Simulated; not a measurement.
# CuP8: single-point calculation

CuP8 (slab, 9 atoms in the cell), computed with DFT, PBE, dispersion d3bj, plane waves, PAW, no spin polarisation.

The structure derives from an entry of the Crystallography Open Database. Figures and captions count atoms from 1; the log counts them from 0 in places.

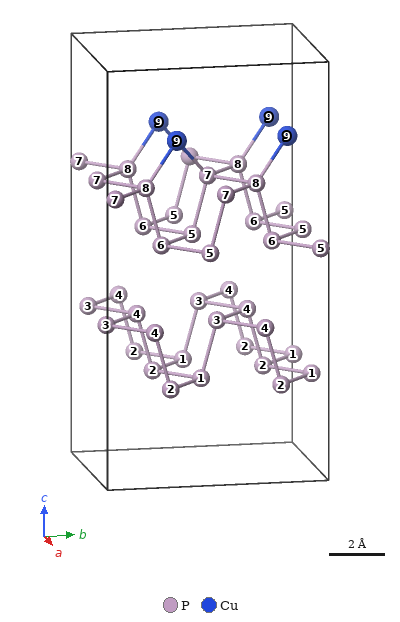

**Figure 1.** The input geometry (ball-and-stick view of the 2 × 2 repeat of the cell, with the vacuum cut short, seen slightly off an axis; atoms are numbered from 1 in the order of the input). Near neighbours in the crystal (not all of them lie inside the picture): P has 3 P at 2.23 to 2.27 Å; P has 1 Cu at 2.21 Å and 3 P at 2.23 to 2.27 Å; Cu has 2 P at 2.21 Å.

Results in brief

```tsv
quantity	value
outcome	converged
electrons treated	59
free energy	−12671.9376 eV
Fermi energy	1.436 eV
gap on the k-point mesh	none (metallic)
largest force (length of the vector)	0.097 eV/Å
hardware	1 thread of Intel Xeon @ 2.50GHz (Skylake/Cascade Lake), 189 GiB of memory available, shared host
wall time	1.8 min
peak memory	0.66 GiB
```

Remarks

Settings chosen away from the usual ones: scf.initial_density.chi_scale set to 0.0; scf.convergence.dr2_threshold set to 1e-05. These settings are looser than, or depart from, a standard set-up, so the numbers are not reference values for this system. Warnings of the run: the SCF threshold is loose for the printed forces.

Input file
```yaml
crystal:
  lattice:
    - [3.3225243309, 0.0, 0.0]
    - [0.0, 4.1668622004, 0.0]
    - [0.0, 0.0, 26.2641153283]
  atoms:
    - { symbol: P, position: [0.5, 0.9280971962, 0.3236354964] }
    - { symbol: P, position: [0.0, 0.5719028038, 0.3236354964] }
    - { symbol: P, position: [0.5, 0.0719028038, 0.4061950989] }
    - { symbol: P, position: [0.0, 0.4280971962, 0.4061950989] }
    - { symbol: P, position: [0.0005890779, 0.9304029625, 0.517269931] }
    - { symbol: P, position: [0.4994109221, 0.5695970375, 0.517269931] }
    - { symbol: P, position: [9.75633e-05, 0.0710877511, 0.6007720341] }
    - { symbol: P, position: [0.4999024367, 0.4289122489, 0.6007720341] }
    - { symbol: Cu, position: [0.25, 0.75, 0.6598591339] }
basis:
  ecutwfc: 420
kpoints:
  mp_grid: { grid: [9, 7, 1] }
hamiltonian:
  xc: pbe
  dispersion: d3bj
scf:
  occupations: { method: gaussian, width: 0.1 }
  initial_density: { chi_scale: 0.0 }
  convergence: { dr2_threshold: 1.0e-05 }
output:
  forces: true
  eigenvalues: true
efield:
  axis: 3
  dipole_correction: true
  ramp_width: 0.04
```

Run as:
```bash
dft run input.yaml --threads 1 --pin off --max-ram 2560MiB --backend cpu --events-out ev --progress --plain --runs-dir out
```

Log
```
Warning: scf.convergence.dr2_threshold = 1e-5 eV is looser than this run's default, which is 1e-7 eV or tighter. The error in the forces grows as the threshold's square root, so leave the key out unless less accurate forces are enough
Engine: dft, x86_64-unknown-linux-gnu
Pseudopotentials: kind: paw
Pseudopotential: P, paw, valence charge 5, recommended cutoff 420 eV (normal), P.paw
Pseudopotential: Cu, paw, valence charge 19, recommended cutoff 420 eV (normal), Cu.paw
Functional definition: PBE
  parameter kappa = 0.804
  parameter beta = 0.06672455060314922
  exchange = pbe_x(kappa = kappa, mu = beta*pi^2/3)
  correlation = pbe_c(beta = beta)
Crystal: 9 atoms, lattice volume = 363.614 Å³
Basis set: ecut = 420 eV, 7065 PW (Γ), exchange–correlation on 48×60×360 points (8 copies of the dense FFT grid, shifted against one another)
Bands: 39, of which v1, the nominal top of the filled ones, is band 30 counted from 1 (29 counted from 0)
Symmetry: 2 space group operations
Space group: P2 (ITA 3), of the structure as read, at distance tolerance 7.1e-5 Å
k-points: 32 of 63
Non-local potential: P, projectors of the file, l = 0: 2, l = 1: 2, l = 2: 2
Non-local potential: Cu, projectors of the file, l = 0: 3, l = 1: 2, l = 2: 3, l = 3: 1
PAW form: soft (Blöchl's): semilocal exchange-correlation on the pseudo side does not see the compensation charge
PAW one-centre angular grid: P, 110 points (default); XC on 64 Gauss nodes
PAW one-centre angular grid: Cu, 590 points (default); XC on 64 Gauss nodes
Initial density: superposition of atomic densities (chi_scale 0, normalization cell), built separately for each of the 2 bonded fragments (scf.initial_density.interfragment_charge_transfer: auto; true builds it for the cell as a whole; a typed value also counts as a typed key of the start: scf.initial_density.chi_scale says what that changes, if anything)
Initial wavefunctions: pseudopotential atomic-orbital guess
Functional: x = pbe(κ = 0.804, μ = 0.2195149727645171), c = pbe(β = 0.06672455060314922)
SCF iter   1: F=—  HF=-12673.799060 eV  |F-HF|=—  |Δ(HF+E_count)|=         —  Δρ=7.74e-2  dr2=3.24e1  ethr=3.10e-3  p=-0.001 e·Å  D=-6.09e-4 V/Å  ΔV_dip=0.02 eV  dr2_dipole=6.64e0  V_vac-E_F(+/−)=4.70/4.69 eV  ⟨swp⟩=10.7  Hψ=7815  notcnv=0
efield: sawtooth ramp at fractional position 0.9717 (placed from the atoms, in the widest stretch of the axis that holds none; the zero of the levels goes with the place), width 0.0400; the density the first Hamiltonian is built on has a dipole p = -0.001 e·Å; the dipole correction subtracts the counter field D = -6.09e-4 V/Å, which shifts the + side's vacuum level by +0.02 eV against the − side's; the planar-averaged density in the ramp window peaks in size at 5.2e-6 e/Å³
preconditioner: auto → LDOS  [metal: Δε(μ)=0.052 eV  Ē_g=8.064 eV  σ=0.100 eV  W_gap=0.29  n_scr=48 (ndim 8)  ℏωp=13.9 eV  f_vac=0.525  D(μ)=3.28/eV (n_scr^D=10)  β→1.0]
SCF iter   2: F=—  HF=-12672.664709 eV  |F-HF|=—  |Δ(HF+E_count)|=    1.13e0  Δρ=2.58e-2  dr2=7.25e0  ethr=3.10e-3  p=0.006 e·Å  D=2.76e-3 V/Å  ΔV_dip=-0.07 eV  dr2_dipole=2.48e0  V_vac-E_F(+/−)=3.73/3.80 eV  ⟨swp⟩=3.4  Hψ=3173  notcnv=0  defer=84
SCF iter   3: F=—  HF=-12673.637943 eV  |F-HF|=—  |Δ(HF+E_count)|=   9.73e-1  Δρ=7.71e-2  dr2=1.90e1  ethr=3.10e-3  p=0.030 e·Å  D=1.51e-2 V/Å  ΔV_dip=-0.40 eV  dr2_dipole=1.75e0  V_vac-E_F(+/−)=3.64/4.04 eV  ⟨swp⟩=3.4  Hψ=3096  notcnv=0  defer=89  recentre
SCF iter   4: F=—  HF=-12671.933227 eV  |F-HF|=—  |Δ(HF+E_count)|=    1.70e0  Δρ=6.64e-3  dr2=8.32e-1  ethr=3.10e-3  p=0.026 e·Å  D=1.29e-2 V/Å  ΔV_dip=-0.34 eV  dr2_dipole=3.37e-1  V_vac-E_F(+/−)=3.62/3.96 eV  ⟨swp⟩=2.8  Hψ=2788  notcnv=0  defer=90
SCF iter   5: F=—  HF=-12671.987113 eV  |F-HF|=—  |Δ(HF+E_count)|=   5.39e-2  Δρ=9.81e-3  dr2=5.27e-1  ethr=1.41e-3  p=0.031 e·Å  D=1.55e-2 V/Å  ΔV_dip=-0.41 eV  dr2_dipole=1.13e-1  V_vac-E_F(+/−)=3.80/4.21 eV  ⟨swp⟩=2.1  Hψ=1931  notcnv=0  defer=98
SCF iter   6: F=—  HF=-12671.945646 eV  |F-HF|=—  |Δ(HF+E_count)|=   4.15e-2  Δρ=3.63e-3  dr2=1.02e-1  ethr=8.92e-4  p=0.034 e·Å  D=1.71e-2 V/Å  ΔV_dip=-0.45 eV  dr2_dipole=2.58e-2  V_vac-E_F(+/−)=3.94/4.39 eV  ⟨swp⟩=2.1  Hψ=1531  notcnv=0  defer=99
SCF iter   7: F=—  HF=-12671.938169 eV  |F-HF|=—  |Δ(HF+E_count)|=   7.48e-3  Δρ=1.73e-3  dr2=1.55e-2  ethr=1.73e-4  p=0.031 e·Å  D=1.56e-2 V/Å  ΔV_dip=-0.41 eV  dr2_dipole=3.53e-3  V_vac-E_F(+/−)=4.02/4.43 eV  ⟨swp⟩=1.6  Hψ=1592  notcnv=0  defer=94
SCF iter   8: F=—  HF=-12671.938300 eV  |F-HF|=—  |Δ(HF+E_count)|=   1.31e-4  Δρ=4.45e-4  dr2=6.60e-3  ethr=2.63e-5  p=0.038 e·Å  D=1.87e-2 V/Å  ΔV_dip=-0.49 eV  dr2_dipole=2.49e-3  V_vac-E_F(+/−)=4.10/4.59 eV  ⟨swp⟩=2.2  Hψ=1711  notcnv=0  defer=94
SCF iter   9: F=—  HF=-12671.937619 eV  |F-HF|=—  |Δ(HF+E_count)|=   6.81e-4  Δρ=1.34e-4  dr2=4.51e-4  ethr=1.12e-5  p=0.032 e·Å  D=1.60e-2 V/Å  ΔV_dip=-0.42 eV  dr2_dipole=2.85e-4  V_vac-E_F(+/−)=4.11/4.53 eV  ⟨swp⟩=2.0  Hψ=1621  notcnv=0  defer=95
SCF iter  10: F=—  HF=-12671.937603 eV  |F-HF|=—  |Δ(HF+E_count)|=   1.57e-5  Δρ=5.55e-5  dr2=4.78e-5  ethr=7.64e-7  p=0.031 e·Å  D=1.52e-2 V/Å  ΔV_dip=-0.40 eV  dr2_dipole=3.57e-6  V_vac-E_F(+/−)=4.12/4.52 eV  ⟨swp⟩=2.1  Hψ=1743  notcnv=0  defer=96
SCF iter  11: F=—  HF=-12671.937607 eV  |F-HF|=—  |Δ(HF+E_count)|=   3.09e-6  Δρ=3.14e-5  dr2=1.12e-5  ethr=8.10e-8  p=0.030 e·Å  D=1.49e-2 V/Å  ΔV_dip=-0.39 eV  dr2_dipole=5.60e-8  V_vac-E_F(+/−)=4.13/4.52 eV  ⟨swp⟩=2.0  Hψ=1764  notcnv=0  defer=96
SCF iter  12: F=-12671.937607 eV  HF=-12671.937608 eV  |F-HF|=2.75e-7  |Δ(HF+E_count)|=   9.49e-7  Δρ=1.50e-5  dr2=1.51e-6  ethr=1.69e-8  p=0.029 e·Å  D=1.46e-2 V/Å  ΔV_dip=-0.38 eV  dr2_dipole=3.36e-7  V_vac-E_F(+/−)=4.13/4.52 eV  ⟨swp⟩=16.2  Hψ=7563  notcnv=0
SCF 1 converged in 12 iterations: F = -12671.937607 eV  dr2 = 1.51e-6
  greatest PAW one-centre occupation: 1.000 electrons in one spin orbital (limit 2), on the Cu atom at site 8 (counted from 0), in its partial waves of l = 0
```

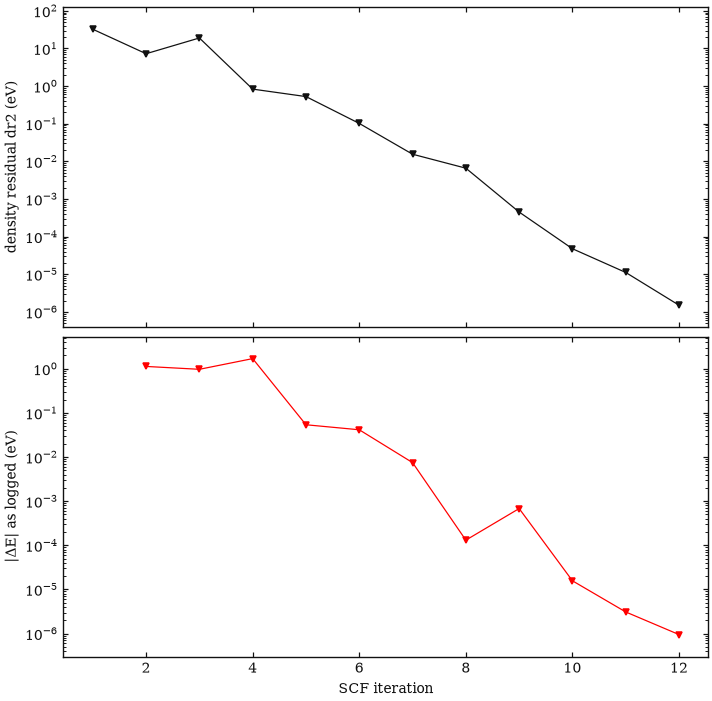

**Figure 2.** Convergence of the self-consistent field: density residual dr2 and size of the energy change against the SCF iteration. The residual comes down, with one marked jump up, by a factor of about 2.5, at step 3.

```
SCF converged after 12 iterations
Free energy (F): -12671.937607 eV
Harris-Foulkes:  -12671.937608 eV  (|F-HF|=2.75e-7)
Internal energy: -12671.924911 eV  (E = F + TS)
E sigma→0 (E₀):  -12671.931259 eV
Entropy (-TS):   -0.012697 eV (-1.411 meV/atom)
Fermi energy:    1.436248 eV
Dipole field:    D = 0.014028 V/Å  (p = 0.028188 e·Å, saw-weighted, corrected)
Work function:   Φ+ = 4.1427 eV   Φ− = 4.5111 eV
Levels:          The Fermi level and band energies are counted from a zero that moves with the ramp; work functions are not
--- Per-component energies (eV) ---
  E_band       = -873.634388
  E_kinetic    = 864.758919
  E_local      = -38628.786025  (includes V_loc(G=0)·N_el)
  E_nonlocal   = 667.637697
  E_hartree    = 18673.278264
  E_xc         = -579.915394
  E_vxc        = -599.662989  (∫ρ·V_xc dr)
  E_paw        = -6223.656178  (= ΣΔE_a)
  E_vpaw       = -523.488910  (= ΣTr[D̂ρ^β])
  E_aug_tail   = 0.000317  (compensation charges beyond the density's cutoff)
  E_efield     = 0.000198  (sawtooth field / dipole correction)
  E_vefield    = -0.737539  (∫n·V_field dr)
  E_ewald      = 12557.820714
  E_disp       = -3.063423  (pairwise vdW)
  E_smearing   = -0.012697  (= −TS)
  E_closure    = -0.000000  (closes the sum)
  Σ components = -12671.937607   (vs F -12671.937607, Δ=0.00e0)
--- Forces (eV/Å), atoms counted from 1 ---
  atom   1  P      0.00049701    -0.04987544     0.03318133
  atom   2  P     -0.00049701     0.04987544     0.03318133
  atom   3  P      0.00405770    -0.09248894    -0.03006787
  atom   4  P     -0.00405770     0.09248894    -0.03006787
  atom   5  P     -0.00119704     0.00665580    -0.00213498
  atom   6  P      0.00119704    -0.00665580    -0.00213498
  atom   7  P     -0.00842816     0.02722566     0.00048637
  atom   8  P      0.00842816    -0.02722566     0.00048637
  atom   9  Cu     0.00000000    -0.00000000    -0.00334335
  max |Σ_I F_I| component: 4.14e-4 eV/Å
--- Band table (eV; the first three rows and the last of 32) ---
  k-point 0: bands = ["-111.4360", "-68.8967", "-68.8676", "-68.7252", "-14.7389", "-14.2763", "-12.1887", "-11.4574", "-8.0203", "-7.5080", "-5.8798", "-5.2180", "-4.6141", "-4.5310", "-3.7468", "-3.2690", "-3.1733", "-2.6826", "-2.3866", "-1.9515", "-1.8567", "-1.5959", "-1.5247", "-1.3847", "-1.0731", "-0.9916", "-0.7798", "0.4403", "0.5326", "1.4052", "1.9612", "1.9633", "2.4465", "2.6105", "3.3436", "3.8127", "4.3844", "4.8505", "5.1951"]
  k-point 1: bands = ["-111.4360", "-68.8967", "-68.8676", "-68.7252", "-14.6047", "-14.1449", "-12.1866", "-11.5298", "-8.5404", "-7.9074", "-6.0331", "-5.4896", "-4.8732", "-4.1996", "-3.3640", "-3.1653", "-3.0829", "-2.5760", "-2.2503", "-1.8981", "-1.7960", "-1.5858", "-1.4860", "-1.0901", "-0.8523", "-0.7632", "-0.2933", "-0.1216", "0.4854", "1.0240", "2.1483", "2.4052", "2.6107", "3.1838", "3.2386", "3.5757", "3.9802", "4.4633", "5.3902"]
  k-point 2: bands = ["-111.4360", "-68.8967", "-68.8676", "-68.7252", "-14.2138", "-13.7623", "-12.3265", "-11.8557", "-9.1642", "-8.3037", "-7.1690", "-6.2563", "-4.8284", "-3.4146", "-3.0076", "-2.7058", "-2.4614", "-2.2696", "-1.8981", "-1.8166", "-1.6812", "-1.5996", "-1.4405", "-1.2087", "-1.0073", "-0.8177", "-0.3123", "0.3664", "1.0059", "1.2789", "2.4867", "2.6081", "2.9363", "2.9513", "3.3891", "3.4647", "3.9381", "4.1558", "4.3903"]
  k-point 31: bands = ["-111.4359", "-68.8966", "-68.8678", "-68.7265", "-12.3517", "-11.8928", "-11.2067", "-10.7617", "-9.7762", "-9.0629", "-8.5026", "-7.8299", "-4.8114", "-4.3591", "-4.1358", "-3.9262", "-3.6123", "-3.2957", "-2.3446", "-2.2532", "-2.0485", "-1.8640", "-1.7121", "-1.4991", "-1.3631", "-1.0276", "-0.8118", "-0.4778", "-0.3106", "1.3453", "1.8271", "2.0680", "2.4307", "2.7806", "3.0875", "3.5361", "3.8388", "3.9680", "4.2271"]
```
